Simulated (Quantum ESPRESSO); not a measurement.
# Sn3SO2: relaxation of cell and atoms

System: Sn3SO2 (P6/mmm, 6 atoms in the cell).
Method: Kohn-Sham DFT of a periodic cell, PBE, JTH 2.0 LDA, no spin polarisation (Quantum ESPRESSO 7.5).

The structure was made by swapping elements on the sites of another compound; it need not be a known phase.

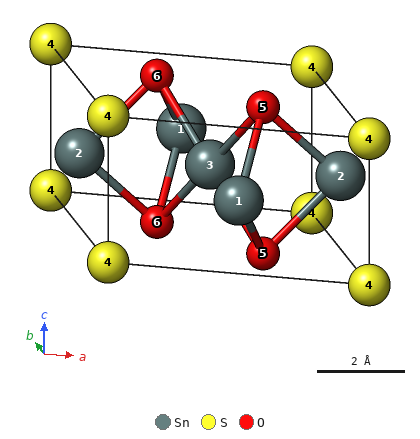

**Figure 1.** The input geometry (ball-and-stick view of the cell of the calculation, seen slightly off an axis; atoms are numbered from 1 in the order of the input). An atom can appear more than once, as a periodic image.

Input:
```python
import numpy as np
from ase.calculators.espresso import Espresso, EspressoProfile
from ase.io import read

atoms = read('Sn3SO2.xyz')

input_data = {
    'control': {'calculation': 'scf', 'prefix': 'pwscf', 'outdir': './tmp', 'tprnfor': True, 'tstress': True, 'disk_io': 'low'},
    'system': {'ecutwfc': 54.0, 'ecutrho': 324.0, 'nbnd': 40, 'input_dft': 'pbe', 'occupations': 'smearing', 'smearing': 'gaussian', 'degauss': 0.00367493},
    'electrons': {'conv_thr': 1e-12, 'electron_maxstep': 120, 'mixing_beta': 0.5, 'mixing_ndim': 4},
}
pseudopotentials = {'S': 'S.LDA_PW-JTH.UPF', 'Sn': 'Sn.LDA_PW-JTH.UPF', 'O': 'O.LDA_PW-JTH.UPF'}
profile = EspressoProfile(command='pw.x', pseudo_dir='pseudo')
dft = Espresso(profile=profile, input_data=input_data, pseudopotentials=pseudopotentials, kpts=(2, 2, 4), koffset=(0, 0, 0))
atoms.calc = dft

from ase.optimize import LBFGS
from ase.filters import FrechetCellFilter
done = LBFGS(FrechetCellFilter(atoms), trajectory='opt.traj').run(fmax=0.02, steps=30)
print('converged', done)
print('cell (A)', np.round(atoms.cell.cellpar(), 5))
print(f'energy {atoms.get_potential_energy():.8f} eV')
print('forces (eV/A)')
print(np.round(atoms.get_forces(), 6))
print('stress (eV/A^3, Voigt)')
print(np.round(atoms.get_stress(), 8))
print(f'Fermi level {dft.get_fermi_level():.4f} eV')
```

File Sn3SO2.xyz:
```
6
Lattice="6.3513525000 0.0000000000 0.0000000000 -3.1756762500 5.5004326100 0.0000000000 0.0000000000 0.0000000000 3.5157326300" Properties=species:S:1:pos:R:3 pbc="T T T"
Sn     3.1756762500      0.0000000000      1.7578663150
Sn    -1.5878381250      2.7502163050      1.7578663150
Sn     1.5878381250      2.7502163050      1.7578663150
S      0.0000000000      0.0000000000      0.0000000000
O      3.1756762818      1.8334775183      0.0000000000
O     -0.0000000318      3.6669550917      0.0000000000
```

Command:
```bash
OMP_NUM_THREADS=1 python run.py
```

The program's output:
```
Step          Energy          fmax
LBFGS:    0   -20069.156093        0.546806
LBFGS:    1   -20069.159968        0.518277
LBFGS:    2   -20069.186126        0.129376
LBFGS:    3   -20069.186336        0.145591
LBFGS:    4   -20069.188375        0.226037
LBFGS:    5   -20069.189389        0.305485
LBFGS:    6   -20069.200960        0.253316
LBFGS:    7   -20069.216972        0.167934
LBFGS:    8   -20069.236279        0.026831
LBFGS:    9   -20069.236797        0.006393
converged True
cell (A) [  6.47074   6.47074   3.33942  90.       90.      120.     ]
energy -20069.23679738 eV
forces (eV/A)
[[ 0.  0.  0.]
 [ 0.  0. -0.]
 [-0. -0.  0.]
 [ 0. -0. -0.]
 [-0.  0. -0.]
 [-0. -0.  0.]]
stress (eV/A^3, Voigt)
[ 7.1620e-05  7.1620e-05  3.1676e-04 -0.0000e+00 -0.0000e+00 -0.0000e+00]
Fermi level 8.4112 eV
```

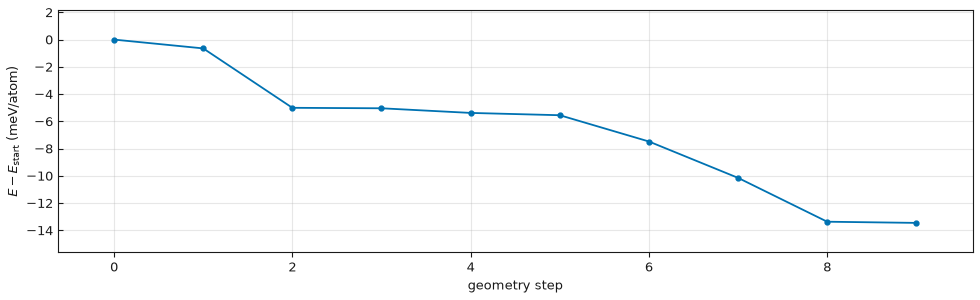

**Figure 2.** Progress of the relaxation, step by step (steps are counted from 0).

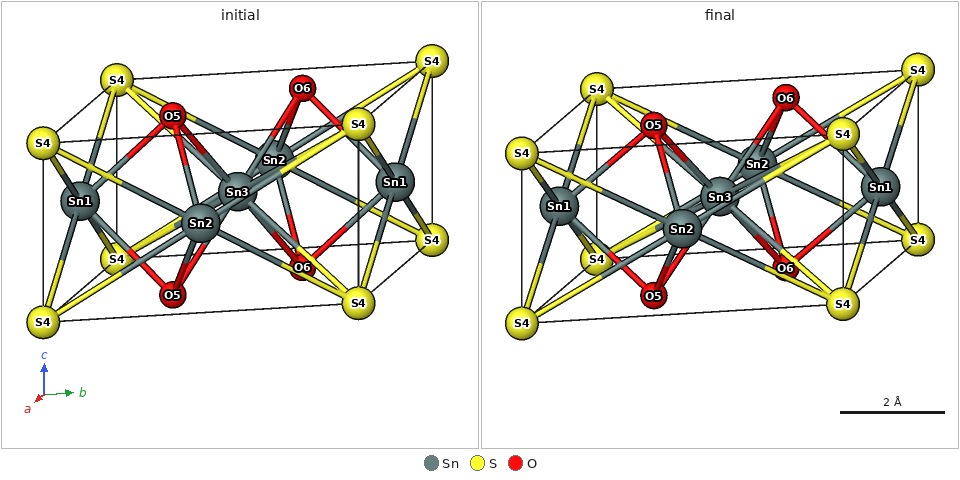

**Figure 3.** Before (left) and after (right) the relaxation, at one scale (ball-and-stick view of the cell of the calculation, seen slightly off an axis). The atoms keep their places relative to the cell (all moves are under 0.005 Å). The volume changes by −1.4 %, with a = b 6.351 → 6.471 Å (+1.9 %), c 3.516 → 3.339 Å (−5.0 %). Among the contacts that change: Sn1–O5 2.540 → 2.505 Å, Sn1–S4 3.630 → 3.641 Å. Among the angles that change: Sn1–O6–Sn1 87.6° → 83.6°, Sn1–O6–Sn2 77.4° → 80.4°. The space group stays P6/mmm (No. 191). The energy falls by 13.5 meV per atom in 9 geometry steps. All forces vanish by symmetry, so only the cell relaxes. (Atoms are counted from 1 in the order of the input.)

Summary:

```csv
quantity,value
outcome,converged
space group (tolerance 0.01 Å),P6/mmm (191)
electrons treated,60
free energy,−20069.2386 eV
Fermi energy,8.411 eV
gap on the k-point mesh,none (metallic)
pressure,−0.02 GPa
final volume,121.09 Å³
largest force (length of the vector) at the end,under 0.001 eV/Å
final cell,"a = 6.471 Å, b = 6.471 Å, c = 3.339 Å, α = 90.00°, β = 90.00°, γ = 120.00°"
hardware,"1 thread of Intel Xeon (Granite Rapids), 16 GiB of memory available, shared host"
wall time,7.8 min
peak memory,0.35 GiB
```

Remarks:

Settings chosen away from the usual ones: mixing_ndim set to 4; ecut_scale set to 1.5; conv_thr set to 1e-12. Further notes kept with the run: potentials made for another functional; negative rho. Points of doubt noted for this run: coarse mesh; potentials made for another functional. The k-point mesh is coarse for a cell of this size, so the results may not be converged.
